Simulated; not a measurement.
## Run report: Si4H10O, geometry relaxation (part 1 of 2)

Si4H10O, computed with RKS PBE0-D4/def2-TZVP.

Figures and captions count atoms from 1; the log counts them from 0 in places.

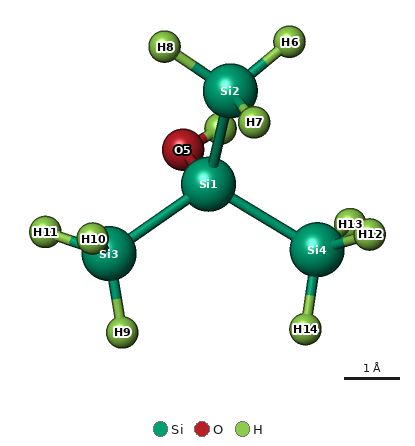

The starting structure (ball-and-stick view, seen at a tilt; atoms are numbered from 1 in the order of the input). Bond lengths as drawn: H–O 0.96 Å, H–Si 1.49 to 1.50 Å, O–Si 1.67 Å and Si–Si 2.35 to 2.36 Å.

Summary

- outcome: converged
- total energy: −33707.9346 eV
- mean-field energy: −33707.5694 eV
- dispersion energy: −0.3651 eV
- SCF solution under orbital rotations: stable
- largest force (length of the vector) at the end: 0.004 eV/Å
- dipole moment: 1.10 D
- hardware: 4 CPU threads and a GPU, shared host
- wall time: 18 s (CPU time 33 s)
- peak memory: 1 GiB

The input
```yaml
crystal:
  periodic: [false, false, false]
  atoms:
    - {symbol: Si, position_ang: [-0.372546, -0.583934, -0.406933]}
    - {symbol: Si, position_ang: [1.941977, -0.946026, -0.182781]}
    - {symbol: Si, position_ang: [-0.735636, 1.289174, -1.779108]}
    - {symbol: Si, position_ang: [-1.286719, -0.416867, 1.758763]}
    - {symbol: O, position_ang: [-1.086566, -1.856349, -1.216259]}
    - {symbol: H, position_ang: [2.232524, -2.182307, 0.596056]}
    - {symbol: H, position_ang: [2.567456, 0.191023, 0.563092]}
    - {symbol: H, position_ang: [2.631476, -1.040616, -1.497850]}
    - {symbol: H, position_ang: [-1.806390, 2.168114, -1.240537]}
    - {symbol: H, position_ang: [0.513865, 2.081586, -1.925200]}
    - {symbol: H, position_ang: [-1.142156, 0.791499, -3.121510]}
    - {symbol: H, position_ang: [-0.239542, -0.180389, 2.787397]}
    - {symbol: H, position_ang: [-1.921492, -1.736674, 2.052318]}
    - {symbol: H, position_ang: [-2.328664, 0.637257, 1.867999]}
    - {symbol: H, position_ang: [-1.211613, -2.667115, -0.719519]}
basis:
  gaussian: {orbitals: def2-TZVP}
hamiltonian: {xc: pbe0, dispersion: d4}
relax: {f_tol: 0.005, max_steps: 200}
```

Launch command:
```bash
dft run in.yaml --threads 4 --pin off --events-out ev --progress --plain --max-ram 66560MiB --backend cuda --devices 0, --max-vram 37GiB
```

Log
```
Functional definition: PBE0
  name "PBE0"
  cite "Adamo & Barone, J. Chem. Phys. 110, 6158 (1999) doi:10.1063/1.478522"
  cite "Perdew, Burke & Ernzerhof, Phys. Rev. Lett. 77, 3865 (1996) doi:10.1103/PhysRevLett.77.3865"
  parent pbe
  parameter a = 0.25
  parameter kappa = 0.804
  parameter beta = 0.06672455060314922
  exchange = (1 - a)*pbe_x(kappa = kappa, mu = beta*pi^2/3) + a*exact_x
  correlation = pbe_c(beta = beta)
1663 factors; their error is unknown
mean field evaluation 1: about -33702.8542 eV, gradient 5.2e1 eV
mean field evaluation 2: about -33692.6777 eV, gradient 9.0e1 eV
mean field evaluation 4: about -33707.3412 eV, gradient 2.6e0 eV
mean field evaluation 8: about -33707.3577 eV, gradient 1.2e-1 eV
mean field evaluation 16: about -33707.4950 eV, gradient 3.7e-4 eV
mean field -33707.49497404 eV, -1238.7275925354 hartree, gradient 3.3e-5 eV, S^2 0.000000; 0 other end points of the search recorded, 0 dependent functions left out
the calculation of the forces begins
reference -33707.49501895 eV, -1238.7275941855 hartree; 37, 37 occupied and 202, 202 virtual orbitals, 1663 factors
relax step   1: F+E_penalty+E_count = -33707.85687492 eV  Δ(F+E_penalty+E_count) = +0.000e0 eV  max|allowed force component| = 1.792e-1 eV/Å  Δτ_max = 0.0000 Å  (29 SCF iters, accepted)
these checks for a lower state are left out or cut short: starts, cluster_reference, orbital_swaps, neighbouring_geometries, increment
1663 factors; their error is unknown
mean field -33707.49591123 eV, -1238.7276269762 hartree, gradient 1.1e-5 eV, S^2 0.000000; 0 other end points of the search recorded, 0 dependent functions left out
[... from here on the field's lines of each further geometry are left out, up to the last ...]
relax step   2: F+E_penalty+E_count = -33707.85863098 eV  Δ(F+E_penalty+E_count) = -1.756e-3 eV  max|allowed force component| = 2.322e-1 eV/Å  Δτ_max = 0.0717 Å  (30 SCF iters, accepted)
relax step   3: F+E_penalty+E_count = -33707.86649113 eV  Δ(F+E_penalty+E_count) = -7.860e-3 eV  max|allowed force component| = 9.183e-2 eV/Å  Δτ_max = 0.0456 Å  (30 SCF iters, accepted)
relax step   4: F+E_penalty+E_count = -33707.88197133 eV  Δ(F+E_penalty+E_count) = -1.548e-2 eV  max|allowed force component| = 7.757e-2 eV/Å  Δτ_max = 0.1698 Å  (28 SCF iters, accepted)
relax step   5: F+E_penalty+E_count = -33707.88776471 eV  Δ(F+E_penalty+E_count) = -5.793e-3 eV  max|allowed force component| = 2.607e-1 eV/Å  Δτ_max = 0.1951 Å  (28 SCF iters, accepted)
relax step   6: F+E_penalty+E_count = -33707.89713476 eV  Δ(F+E_penalty+E_count) = -9.370e-3 eV  max|allowed force component| = 1.270e-1 eV/Å  Δτ_max = 0.0233 Å  (31 SCF iters, accepted)
relax step   7: F+E_penalty+E_count = -33707.91219004 eV  Δ(F+E_penalty+E_count) = -1.506e-2 eV  max|allowed force component| = 5.159e-2 eV/Å  Δτ_max = 0.1622 Å  (28 SCF iters, accepted)
relax step   8: F+E_penalty+E_count = -33707.91786957 eV  Δ(F+E_penalty+E_count) = -5.680e-3 eV  max|allowed force component| = 2.093e-1 eV/Å  Δτ_max = 0.1980 Å  (28 SCF iters, accepted)
relax step   9: F+E_penalty+E_count = -33707.92311004 eV  Δ(F+E_penalty+E_count) = -5.240e-3 eV  max|allowed force component| = 1.462e-1 eV/Å  Δτ_max = 0.0884 Å  (29 SCF iters, accepted)
relax step  10: F+E_penalty+E_count = -33707.92829607 eV  Δ(F+E_penalty+E_count) = -5.186e-3 eV  max|allowed force component| = 3.143e-1 eV/Å  Δτ_max = 0.0740 Å  (30 SCF iters, accepted)
relax step  11: F+E_penalty+E_count = -33707.93042962 eV  Δ(F+E_penalty+E_count) = -2.134e-3 eV  max|allowed force component| = 1.099e-1 eV/Å  Δτ_max = 0.0727 Å  (30 SCF iters, accepted)
relax step  12: F+E_penalty+E_count = -33707.93345076 eV  Δ(F+E_penalty+E_count) = -3.021e-3 eV  max|allowed force component| = 1.059e-2 eV/Å  Δτ_max = 0.0597 Å  (30 SCF iters, accepted)
relax step  13: F+E_penalty+E_count = -33707.93406560 eV  Δ(F+E_penalty+E_count) = -6.148e-4 eV  max|allowed force component| = 4.915e-2 eV/Å  Δτ_max = 0.0638 Å  (30 SCF iters, accepted)
relax step  14: F+E_penalty+E_count = -33707.93427345 eV  Δ(F+E_penalty+E_count) = -2.079e-4 eV  max|allowed force component| = 4.365e-2 eV/Å  Δτ_max = 0.0193 Å  (31 SCF iters, accepted)
relax step  15: F+E_penalty+E_count = -33707.93447208 eV  Δ(F+E_penalty+E_count) = -1.986e-4 eV  max|allowed force component| = 1.656e-2 eV/Å  Δτ_max = 0.0093 Å  (32 SCF iters, accepted)
relax step  16: F+E_penalty+E_count = -33707.93449688 eV  Δ(F+E_penalty+E_count) = -2.480e-5 eV  max|allowed force component| = 1.463e-2 eV/Å  Δτ_max = 0.0120 Å  (31 SCF iters, accepted)
relax step  17: F+E_penalty+E_count = -33707.93453608 eV  Δ(F+E_penalty+E_count) = -3.920e-5 eV  max|allowed force component| = 8.131e-3 eV/Å  Δτ_max = 0.0058 Å  (23 SCF iters, accepted)
relax step  18: F+E_penalty+E_count = -33707.93454036 eV  Δ(F+E_penalty+E_count) = -4.274e-6 eV  max|allowed force component| = 6.730e-3 eV/Å  Δτ_max = 0.0016 Å  (20 SCF iters, accepted)
the calculation of the forces begins
reference -33707.56944569 eV, -1238.7303293178 hartree; 37, 37 occupied and 202, 202 virtual orbitals, 1663 factors
relax step  19: F+E_penalty+E_count = -33707.93454297 eV  Δ(F+E_penalty+E_count) = -2.608e-6 eV  max|allowed force component| = 3.269e-3 eV/Å  Δτ_max = 0.0019 Å  (20 SCF iters, accepted)
```

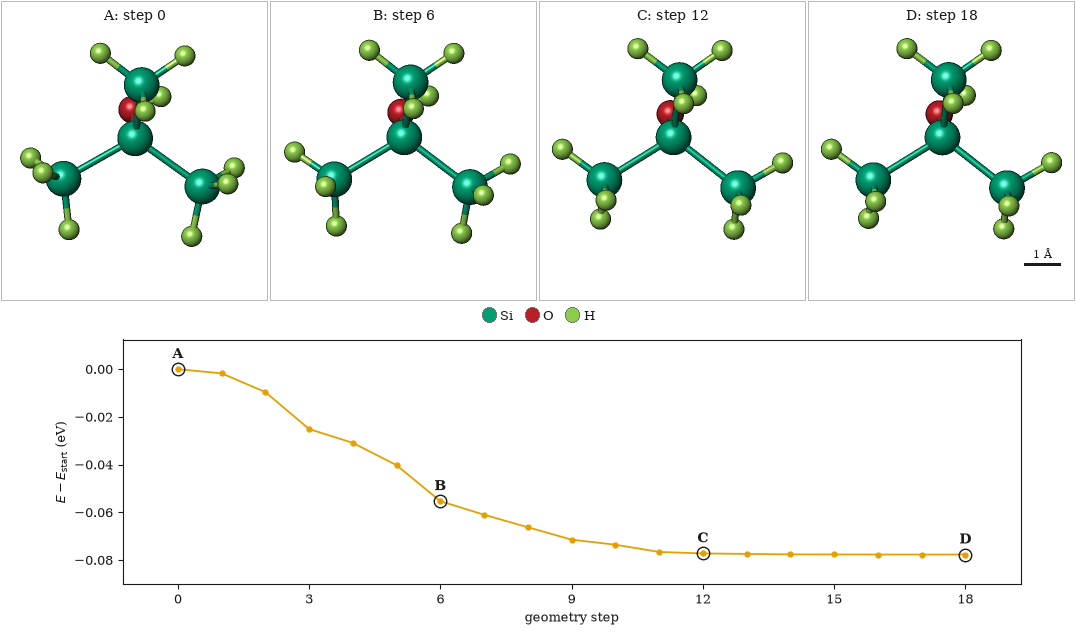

Frames of the relaxation (ball-and-stick view, seen at a tilt) above the curves, on which the letters mark them (the first geometry is step 0 here and step 1 in the log).

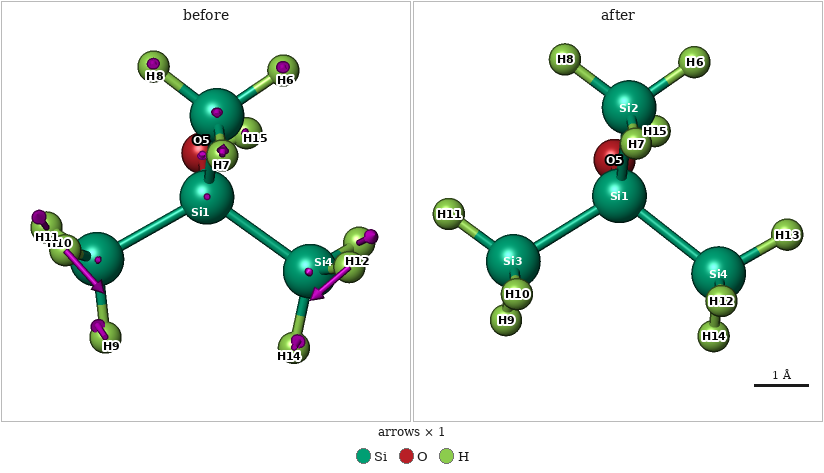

Before (left) and after (right) the relaxation, at one scale (ball-and-stick view, seen at a tilt). The pink arrows give the displacements, at true length. The largest move after the best rigid fit is that of H10, 1.10 Å. Largest moves by element: H 1.10 Å, Si 0.24 Å, O 0.20 Å. Among the contacts that change: Si1–Si3 2.350 → 2.339 Å, Si2–H7 1.497 → 1.489 Å, Si1–Si4 2.357 → 2.349 Å, Si1–Si2 2.353 → 2.349 Å. Among the angles that change: Si3–Si1–Si4 114.8° → 109.0°, Si1–Si4–H13 106.4° → 110.5°, Si1–Si3–H11 107.6° → 111.3°. The energy falls by 0.078 eV in 18 geometry steps. The largest force component goes from 0.18 to 0.0033 eV/Å. (Atoms are counted from 1 in the order of the input.)

```
1663 factors; their error is unknown
mean field -33707.56940035 eV, -1238.7303276519 hartree, gradient 8.5e-5 eV, S^2 0.000000; 1 other end points of the search recorded, 0 dependent functions left out
the calculation of the forces begins
reference -33707.56944569 eV, -1238.7303293178 hartree; 37, 37 occupied and 202, 202 virtual orbitals, 1663 factors
Total energy: -33707.93458830 eV, -1238.7437480612 hartree
Atom 0 at    -0.429024    -0.646662    -0.431954 Å, force     0.001512     0.003269     0.001230 eV/Å
Atom 1 at     1.860025    -1.158009    -0.298755 Å, force    -0.000393     0.000125     0.000142 eV/Å
Atom 2 at    -0.698547     1.322546    -1.664819 Å, force    -0.001292     0.000956    -0.000393 eV/Å
Atom 3 at    -1.197700    -0.287954     1.758848 Å, force    -0.001145     0.000071     0.000128 eV/Å
Atom 4 at    -1.295297    -1.833885    -1.216831 Å, force    -0.000830    -0.001328    -0.000691 eV/Å
Atom 5 at     2.067606    -2.445900     0.422606 Å, force     0.000222     0.000119    -0.000467 eV/Å
Atom 6 at     2.558735    -0.080488     0.454454 Å, force    -0.000133    -0.000645    -0.000055 eV/Å
Atom 7 at     2.474883    -1.276627    -1.649041 Å, force     0.000143    -0.000127     0.000358 eV/Å
Atom 8 at    -2.129392     1.723348    -1.734272 Å, force     0.000987    -0.000644     0.000364 eV/Å
Atom 9 at     0.066625     2.397496    -0.974667 Å, force    -0.000026    -0.000320    -0.000092 eV/Å
Atom 10 at    -0.169187     1.170693    -3.046580 Å, force     0.000193    -0.000455    -0.000311 eV/Å
Atom 11 at    -0.342161     0.738007     2.416012 Å, force     0.000357     0.000342     0.000012 eV/Å
Atom 12 at    -1.116689    -1.546225     2.553972 Å, force     0.000124    -0.000591     0.000029 eV/Å
Atom 13 at    -2.609795     0.182344     1.775167 Å, force     0.000490    -0.000339    -0.000198 eV/Å
Atom 14 at    -1.284107    -2.710311    -0.828214 Å, force    -0.000206    -0.000432    -0.000055 eV/Å
Dipole moment:     0.015558    -0.201837     0.108416 e Å
```

Trajectory as extended XYZ (Å, eV, eV/Å), 14 of the 19 frames kept, from step=1 to step=19
```
15
Properties=species:S:1:pos:R:3:forces:R:3 step=1 energy=-33707.85687
Si   -0.3725   -0.5839   -0.4069    0.1514  -0.1042  -0.0250
Si    1.9420   -0.9460   -0.1828    0.1375   0.1792   0.1249
Si   -0.7356    1.2892   -1.7791   -0.0276  -0.0723  -0.0248
Si   -1.2867   -0.4169    1.7588   -0.0257  -0.0604  -0.0408
O    -1.0866   -1.8563   -1.2163   -0.0763   0.0202  -0.0049
H     2.2325   -2.1823    0.5961   -0.0423  -0.0523  -0.0267
H     2.5675    0.1910    0.5631   -0.1096  -0.0450  -0.0475
H     2.6315   -1.0406   -1.4978   -0.0398  -0.0448  -0.0396
H    -1.8064    2.1681   -1.2405   -0.0071   0.0276   0.0039
H     0.5139    2.0816   -1.9252    0.0118   0.0288   0.0421
H    -1.1422    0.7915   -3.1215    0.0049   0.0211   0.0123
H    -0.2395   -0.1804    2.7874    0.0179   0.0514   0.0007
H    -1.9215   -1.7367    2.0523    0.0060   0.0249   0.0087
H    -2.3287    0.6373    1.8680   -0.0122   0.0194   0.0186
H    -1.2116   -2.6671   -0.7195    0.0110   0.0064  -0.0019
15
Properties=species:S:1:pos:R:3:forces:R:3 step=2 energy=-33707.85863
Si   -0.3473   -0.6094   -0.4129   -0.2322   0.0685  -0.0117
Si    1.9658   -0.9381   -0.1731   -0.0253  -0.0662  -0.0354
Si   -0.7348    1.2721   -1.7660    0.0376  -0.0156  -0.0016
Si   -1.2799   -0.4140    1.7428    0.0478  -0.0218   0.0056
O    -1.1552   -1.8365   -1.2110    0.1528  -0.1489   0.1051
H     2.2326   -2.1882    0.5940    0.0332   0.0166   0.0021
H     2.5514    0.2155    0.5725   -0.0644  -0.0513  -0.0402
H     2.6314   -1.0474   -1.5004    0.0257   0.0037   0.0201
H    -1.8072    2.1533   -1.2316   -0.0104  -0.0157   0.0199
H     0.5120    2.0748   -1.8871    0.0058   0.0295   0.0002
H    -1.1342    0.7871   -3.1145    0.0191   0.0235  -0.0044
H    -0.2302   -0.1491    2.7635   -0.0002   0.0197   0.0283
H    -1.9107   -1.7313    2.0520    0.0164   0.0123   0.0280
H    -2.3254    0.6377    1.8555   -0.0044   0.0080  -0.0291
H    -1.2123   -2.6782   -0.7478   -0.0014   0.1377  -0.0870
15
Properties=species:S:1:pos:R:3:forces:R:3 step=4 energy=-33707.88197
Si   -0.3834   -0.6249   -0.4250   -0.0082  -0.0291  -0.0247
Si    1.9268   -0.9795   -0.2007   -0.0010  -0.0031  -0.0046
Si   -0.7233    1.2837   -1.7473   -0.0129  -0.0051   0.0028
Si   -1.2662   -0.3954    1.7469   -0.0113  -0.0047  -0.0062
O    -1.1602   -1.8641   -1.2300    0.0238  -0.0292   0.0776
H     2.2148   -2.2160    0.5800   -0.0013  -0.0032  -0.0019
H     2.5001    0.1826    0.5339   -0.0019  -0.0024   0.0003
H     2.6044   -1.0899   -1.5213    0.0011  -0.0059  -0.0036
H    -1.8722    2.0949   -1.2612    0.0005  -0.0061  -0.0103
H     0.4980    2.1338   -1.7237   -0.0017   0.0146   0.0164
H    -0.9865    0.8545   -3.1470    0.0136   0.0142   0.0011
H    -0.2124    0.0117    2.7166   -0.0056   0.0172  -0.0068
H    -1.7957   -1.7267    2.1636    0.0205   0.0020   0.0140
H    -2.3825    0.5859    1.8143    0.0001   0.0010  -0.0029
H    -1.2058   -2.7022   -0.7632   -0.0157   0.0397  -0.0510
```

Hardware: one NVIDIA H100 GPU, with 4 threads of AMD EPYC 7R13. The machine and GPU were shared with other jobs. The program was a development build.
